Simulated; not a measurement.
# Ce (Fm-3m) at temperature and pressure, part 4 of 4

Wanted: expansion, heat capacity and stiffness of Ce along isobars.

DFT PBE, scalar-relativistic, plane waves, PAW.

So far, principal linear expansion coefficients at 298 K (× 1e-6/K): step 7 (phonons on strained cells, pressure 5 GPa) 10.3.

### Step 10. Phonons on strained cells, pressure 20 GPa

The study relaxes the crystal at several strains, solves the phonons on some of them and minimises the free energy at each temperature (static energy, vibrations, the electrons in a metal, and PV under a set pressure); the q-mesh sets how far the force constants reach.

input.yaml

```yaml
crystal:
  lattice:
    - [0.0, 2.1571634394, 2.1571634394]
    - [2.1571634394, 0.0, 2.1571634394]
    - [2.1571634394, 2.1571634394, 0.0]
  atoms:
    - { symbol: Ce, position: [0.0, 0.0, 0.0] }
kpoints:
  mp_grid: { grid: [16, 16, 16] }
hamiltonian:
  xc: pbe
scf:
  occupations: { method: methfessel_paxton, width: 0.2 }
output:
  eigenvalues: true
phonons:
  method: dfpt
  qmesh: [4, 4, 4]
  temperatures: { t_max: 1200.0, t_step: 50 }
  thermal_expansion: { pressure: 20.0 }
```

The run is started by

```sh
> dft run input.yaml --threads 4 --pin off --max-ram 8192MiB --backend cpu --events-out ev --progress --plain --runs-dir out
```

Numbers of over 12 decimals in the logs are rounded to 6 here.

Log:

```text
[...]
Crystal: 1 atoms, lattice volume = 20.076 Å³
Basis set: ecut = 487.2 eV, 531 PW (Γ), exchange–correlation on 48×48×48 points (8 copies of the dense FFT grid, shifted against one another)
Bands: 16, of which v1, the nominal top of the filled ones, is band 6 counted from 1 (5 counted from 0)
Symmetry: 48 space group operations
[...]
k-points: 145 of 4096
[...]
SCF iter   1: F=—  HF=-6579.196108 eV  |F-HF|=—  |Δ(HF+E_count)|=         —  Δρ=2.96e-1  dr2=1.14e1  ethr=3.10e-3  ⟨swp⟩=4.7  Hψ=12372  notcnv=0
[...]
SCF iter  13: F=-6575.287605 eV  HF=-6575.287605 eV  |F-HF|=9.09e-13  |Δ(HF+E_count)|=  7.28e-12  S|Δr|=    0.00e0  Δρ=3.14e-8  dr2=5.90e-14  ethr=1.00e-12  ⟨swp⟩=11.1  Hψ=11070  notcnv=0
SCF 1 converged in 13 iterations: F = -6575.287605 eV  dr2 = 5.90e-14
[...]
relax step   1: F+E_penalty+E_count = -6575.28760502 eV  Δ(F+E_penalty+E_count) = +0.000e0 eV  max|allowed force component| = 0.000e0 eV/Å  Δτ_max = 0.0000 Å  (13 SCF iters, accepted)
SCF converged after 13 iterations
[...]
Free energy (F): -6575.287605 eV
[...]
Internal energy: -6575.289225 eV  (E = F + TS)
E sigma→0 (E₀):  -6575.288010 eV
Entropy (-TS):   0.001620 eV (1.620 meV/atom)
Fermi energy:    22.246064 eV
[...]
--- Stress (GPa, compression-positive) ---
       19.985756       0.000000       0.000000
       -0.000000      19.985756      -0.000000
        0.000000       0.000000      19.985756
  P = ⅓ Tr σ = 19.9858 GPa (199.858 kbar)
--- Band table (eV; the first three rows and the last of 145) ---
  k-point 0: bands = [... 2 lower, 7.2821, 7.2821, 20.5071, 21.5241, 22.5966, 22.5966, 22.5966, 23.7367, ... 6 higher]
  k-point 1: bands = [... 2 lower, 7.2526, 7.2526, 20.7629, 21.4226, 22.5667, 22.6024, 22.6024, 23.4608, ... 6 higher]
  k-point 2: bands = [... 2 lower, 7.1697, 7.1697, 20.9623, 21.6242, 22.4818, 22.6207, 22.6207, 23.2200, ... 6 higher]
  k-point 144: bands = [... 2 lower, 3.5078, 4.9302, 20.5344, 22.0448, 22.0448, 22.3442, 23.2056, 23.2056, ... 6 higher]
── thermal expansion: 3 new cells, 3 in all ──
thermal expansion: relaxation of cell 2
thermal expansion: relaxation of cell 3
── thermal expansion: 2 new cells, 5 in all ──
thermal expansion: relaxation of cell 4
thermal expansion: lower-state search of cell 4
thermal expansion: electrons of cell 4
thermal expansion: phonons of cell 4
thermal expansion: relaxation of cell 5
thermal expansion: electrons of cell 1
thermal expansion: electrons of cell 2
thermal expansion: electrons of cell 3
thermal expansion: electrons of cell 5
thermal expansion: phonons of cell 5
── thermal expansion: 5 new cells, 10 in all ──
thermal expansion: relaxation of cell 6
thermal expansion: relaxation of cell 7
thermal expansion: relaxation of cell 8
thermal expansion: relaxation of cell 9
thermal expansion: relaxation of cell 10
thermal expansion: electrons of cell 6
thermal expansion: electrons of cell 7
thermal expansion: electrons of cell 8
thermal expansion: electrons of cell 9
thermal expansion: electrons of cell 10
thermal expansion: phonons of cell 6
thermal expansion: phonons of cell 7
--- Relaxed structure (1 steps of the walk, 1 accepted, 0 SCFs on fresh bases) ---
  F+E_penalty+E_count = -6575.28760502 eV   max|allowed force component| = 0.000e0 eV/Å
  atoms:
    - { symbol: Ce, position: [0.0, 0.0, 0.0] }
--- Thermal expansion: 10 cells in 3 rounds, 20 GPa ---
  no lower state was reached at cell 4; its state was not examined: fill_not_monotonic
  without vibrations: a 3.05039, b 3.05039, c 3.05039 Å, V 20.0702 Å³, B 120.02 GPa
  at 0 K: a 3.05260, b 3.05260, c 3.05260 Å, V 20.1137 Å³, B 119.82 GPa
  zero-point expansion: a +0.072, b +0.072, c +0.072, V +0.217 %
[...]
0.00    3.05260    3.05260    3.05260    20.1137 |    0.00    0.00    0.00    0.00 |   17.93 |     0.000     0.000 |   119.82   119.82
   150.00    3.05460    3.05460    3.05460    20.1534 |    7.23    7.23    7.23   21.69 |   22.84 |    22.952    22.850 |   119.59   120.13
   298.15    3.05805    3.05805    3.05805    20.2218 |    7.82    7.82    7.82   23.46 |       - |    25.645    25.406 |   119.38   120.50
   400.00    3.06051    3.06051    3.06051    20.2706 |    7.92    7.92    7.92   23.76 |   23.65 |    26.463    26.134 |   119.22   120.72
   550.00    3.06417    3.06417    3.06417    20.3434 |    8.03    8.03    8.03   24.10 |   23.87 |    27.455    26.990 |   118.91   120.96
   700.00    3.06790    3.06790    3.06790    20.4178 |    8.18    8.18    8.18   24.55 |   24.11 |    28.491    27.877 |   118.52   121.14
   850.00    3.07171    3.07171    3.07171    20.4939 |    8.37    8.37    8.37   25.12 |   24.38 |    29.679    28.898 |   118.07   121.27
  1000.00    3.07562    3.07562    3.07562    20.5724 |    8.62    8.62    8.62   25.85 |   24.70 |    31.047    30.073 |   117.59   121.40
  1150.00    3.07967    3.07967    3.07967    20.6537 |    8.91    8.91    8.91   26.74 |   25.07 |    32.591    31.393 |   117.09   121.56
  1200.00    3.08105    3.08105    3.08105    20.6815 |    9.03    9.03    9.03   27.08 |   25.20 |    33.142    31.861 |   116.92   121.62
[...]
vibrations' free energy: its fit passes through its cells
[...]
free energies summed between the sampled wave vectors
[...]
```

The job ended after 18 min (4 threads of Arm Neoverse V2, shared host; peak memory 3.9 GiB).

This step gave:

```
pressure                                         : 19.99 GPa
volume expansion coefficient at 298 K            : 23.46 1e-6/K
C_P at 298 K                                     : 25.64 J/mol-atom/K
entropy at 298 K                                 : 42.48 J/mol-atom/K
isothermal bulk modulus at 298 K                 : 119.4 GPa
Grüneisen parameter at 298 K                     : 1.343
volume at 298 K                                  : 20.22 Å³/atom
principal linear expansion coefficients at 298 K : 7.821, 7.821, 7.821 1e-6/K
```

Strained cells of the study; zero-point energy where phonons were solved; the pressures are stresses at a fixed cutoff and can carry an offset from the finite basis. Expansion cells, by row:

```csv
cell,|a| (Å),|b| (Å),|c| (Å),V (Å³/atom),E - E_lowest (meV/atom),"pressure, compression positive (GPa)",gap (eV),zero-point energy (meV/atom)
1,3.051,3.051,3.051,20.08,136.5,19.98,-,-
2,3.075,3.075,3.075,20.56,80.23,17.21,-,-
3,3.026,3.026,3.026,19.6,200.1,23.03,-,-
4,3.051,3.051,3.051,20.08,136.3,19.97,-,22.2
5,3.066,3.066,3.066,20.38,100.2,18.2,-,21.72
6,3.08,3.08,3.08,20.66,69.74,16.69,-,21.3
7,3.095,3.095,3.095,20.96,40.12,15.2,-,20.88
8,3.021,3.021,3.021,19.49,217,23.84,-,-
9,3.036,3.036,3.036,19.78,175.2,21.84,-,-
10,3.117,3.117,3.117,21.41,0,13.12,-,-
```

Quasi-harmonic; a, b, c are the run's own cell vectors. Expansion, by row:

```
T (K)  a (Å)  b (Å)  c (Å)  alpha (deg)  beta (deg)  gamma (deg)  cell volume (Å³/cell)  alpha_a (1e-6/K)  alpha_b (1e-6/K)  alpha_c (1e-6/K)  alpha_V (1e-6/K)  C_P (J/mol-atom/K)  C_V (J/mol-atom/K)  S (J/mol-atom/K)  B_T (GPa)  B_S (GPa)  Grueneisen  extrapolation  fit error (1e-6/K)
    0  3.053  3.053  3.053           60          60           60                  20.11                 0                 0                 0                 0                   0                   0                 0      119.8      119.8           -              0                   0
   50  3.053  3.053  3.053           60          60           60                  20.12               3.4               3.4               3.4              10.2               11.21               11.21             5.942      119.8      119.9       1.321              0                   0
  100  3.054  3.054  3.054           60          60           60                  20.13              6.29              6.29              6.29             18.88               19.92               19.87             16.93      119.7        120       1.379              0                   0
  150  3.055  3.055  3.055           60          60           60                  20.15              7.23              7.23              7.23             21.69               22.95               22.85             25.68      119.6      120.1       1.378              0                   0
  200  3.056  3.056  3.056           60          60           60                  20.18              7.58              7.58              7.58             22.74               24.32               24.17             32.49      119.5      120.3       1.366              0                   0
  250  3.057  3.057  3.057           60          60           60                   20.2              7.74              7.74              7.74             23.22               25.11               24.92             38.01      119.5      120.4       1.354              0                   0
298.1  3.058  3.058  3.058           60          60           60                  20.22              7.82              7.82              7.82             23.46               25.64               25.41             42.48      119.4      120.5       1.343              0                0.01
  300  3.058  3.058  3.058           60          60           60                  20.22              7.82              7.82              7.82             23.47               25.66               25.42             42.64      119.4      120.5       1.342              0                0.01
  350  3.059  3.059  3.059           60          60           60                  20.25              7.88              7.88              7.88             23.63               26.09               25.81             46.63      119.3      120.6       1.332              0                0.01
  400  3.061  3.061  3.061           60          60           60                  20.27              7.92              7.92              7.92             23.76               26.46               26.13             50.13      119.2      120.7       1.323              0                0.01
  450  3.062  3.062  3.062           60          60           60                  20.29              7.96              7.96              7.96             23.87                26.8               26.43             53.27      119.1      120.8       1.315              0                0.01
  500  3.063  3.063  3.063           60          60           60                  20.32              7.99              7.99              7.99             23.98               27.13               26.71             56.11        119      120.9       1.308              0                0.01
  550  3.064  3.064  3.064           60          60           60                  20.34              8.03              8.03              8.03              24.1               27.45               26.99             58.71      118.9        121       1.301              0                0.01
  600  3.065  3.065  3.065           60          60           60                  20.37              8.08              8.08              8.08             24.24               27.79               27.27             61.12      118.8        121       1.295              0                0.01
  650  3.067  3.067  3.067           60          60           60                  20.39              8.13              8.13              8.13             24.38               28.13               27.57             63.35      118.7      121.1       1.289              0                0.01
  700  3.068  3.068  3.068           60          60           60                  20.42              8.18              8.18              8.18             24.55               28.49               27.88             65.45      118.5      121.1       1.283              0                0.01
  750  3.069  3.069  3.069           60          60           60                  20.44              8.24              8.24              8.24             24.72               28.87                28.2             67.43      118.4      121.2       1.278              0                0.01
  800   3.07   3.07   3.07           60          60           60                  20.47              8.31              8.31              8.31             24.92               29.26               28.54             69.31      118.2      121.2       1.272              0                0.01
  850  3.072  3.072  3.072           60          60           60                  20.49              8.37              8.37              8.37             25.12               29.68                28.9             71.09      118.1      121.3       1.267              0                0.01
  900  3.073  3.073  3.073           60          60           60                  20.52              8.45              8.45              8.45             25.35               30.11               29.27              72.8      117.9      121.3       1.262              0                0.01
  950  3.074  3.074  3.074           60          60           60                  20.55              8.53              8.53              8.53             25.59               30.57               29.66             74.44      117.8      121.3       1.257              0                0.01
 1000  3.076  3.076  3.076           60          60           60                  20.57              8.62              8.62              8.62             25.85               31.05               30.07             76.02      117.6      121.4       1.252              0                0.01
 1050  3.077  3.077  3.077           60          60           60                   20.6              8.71              8.71              8.71             26.13               31.54                30.5             77.55      117.4      121.5       1.248              0                0.01
 1100  3.078  3.078  3.078           60          60           60                  20.63              8.81              8.81              8.81             26.43               32.06               30.94             79.03      117.3      121.5       1.244              0                0.01
 1150   3.08   3.08   3.08           60          60           60                  20.65              8.91              8.91              8.91             26.74               32.59               31.39             80.46      117.1      121.6       1.241              0                0.01
 1200  3.081  3.081  3.081           60          60           60                  20.68              9.03              9.03              9.03             27.08               33.14               31.86             81.86      116.9      121.6       1.237              0                0.01
```

Expansion coefficient against temperature; values in 1e-6/K:

| temperature (K) | volume | principal 1 |
| --- | --- | --- |
| 0 | 0 | 0 |
| 50 | 10.2 | 3.4 |
| 150 | 21.7 | 7.23 |
| 200 | 22.7 | 7.58 |
| 298 | 23.5 | 7.82 |
| 300 | 23.5 | 7.82 |
| 400 | 23.8 | 7.92 |
| 450 | 23.9 | 7.96 |
| 550 | 24.1 | 8.03 |
| 600 | 24.2 | 8.08 |
| 700 | 24.6 | 8.18 |
| 750 | 24.7 | 8.24 |
| 850 | 25.1 | 8.37 |
| 900 | 25.4 | 8.45 |
| 1000 | 25.9 | 8.62 |
| 1050 | 26.1 | 8.71 |
| 1150 | 26.7 | 8.91 |
| 1200 | 27.1 | 9.03 |

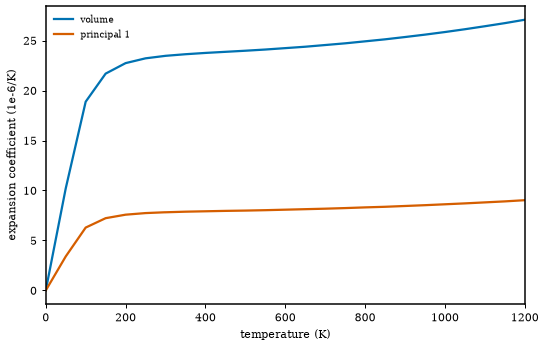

Expansion coefficient against temperature.

Changing the pressure (5 → 20 GPa) takes the volume expansion at 298 K from 30.9 to 23.5 × 10⁻⁶/K and B_T from 58.6 to 119 GPa.

### Step 11. Outcome

- settings of these figures: PBE, 487.2 eV, k 16×16×16, q 4×4×4, 5 GPa
- volume expansion coefficient at 298 K: 30.85 1e-6/K
- C_P at 298 K: 26.18 J/mol-atom/K
- entropy at 298 K: 47.45 J/mol-atom/K
- isothermal bulk modulus at 298 K: 58.60 GPa
- Grüneisen parameter at 298 K: 1.011
- volume at 298 K: 24.10 Å³/atom
- principal linear expansion coefficients at 298 K: 10.28, 10.28, 10.28 1e-6/K

What this shows: Near room temperature and at 5 GPa Ce expands by 30.9 × 10⁻⁶/K in volume by PBE, with C_P = 26.2 J/(mol K) per mole of atoms and B_T = 58.6 GPa. C_P at room temperature is 105 % of the classical 3R an atom. In this metal the study includes the electrons' free energy, which adds a term that grows with temperature, so the heat capacities need not level off at 3R. Going from 5 to 20 GPa changes the volume expansion at 298 K from 30.9 to 23.5 × 10⁻⁶/K; since α = γC_V/(B V), it follows the bulk modulus (58.6 → 119 GPa) and the Grüneisen parameter (1.0 → 1.3). The run has no spin polarisation although the cell holds an element with an open d or f shell; a magnetic state could change the volume and the force constants.

[Logs are printed without paths, hosts, clocks, repeated set-up lines and the standing remarks that a program may print on its own settings, such as how far it seeks lower states.]

[Hosts, paths, dates, database ids (printed as entryN), source tags and the programs' standing remarks are cut or masked in the printed files.]

[A step with changed settings may run another functional than the one named; its input shows which.]

[Pressures of single members of a volume series are the stress at the run's cutoff; with an incomplete basis they can lie off −dE/dV of the same runs, and they are not shown converged.]
